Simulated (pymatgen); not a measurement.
# Diffraction lines of Rb

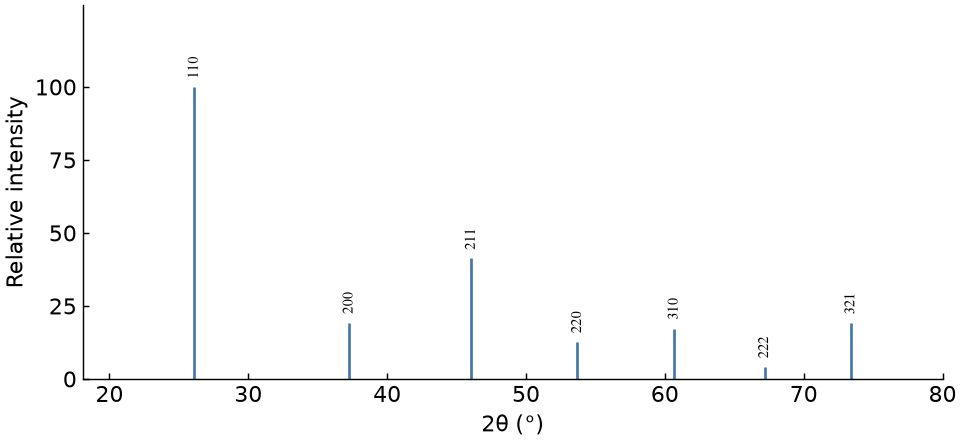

Rb in the cubic space group Im3̄m, a = 5.605 Å. The X-ray powder pattern was calculated from the crystal structure from 0° to 80° for Co Kα radiation (1.7903 Å) (kinematic theory, neutral, spherical atoms, a B factor of 0.8 Å²). Lines under 2 % of the strongest are left out.

The strongest line is (110) at 2θ = 26.11°, which by Bragg's law belongs to a spacing of 3.963 Å. The next strongest, (211) at 46.06°, reaches 41 % of it. (110) gathers 12 equivalent planes, which helps it to its height in a powder. For every line h + k + l is even: the cell is body-centred, and the other reflections cancel.

Measured cost: 2.9 s on 1 thread of Arm Neoverse N1, shared host (pymatgen, X-ray powder pattern, Rb).
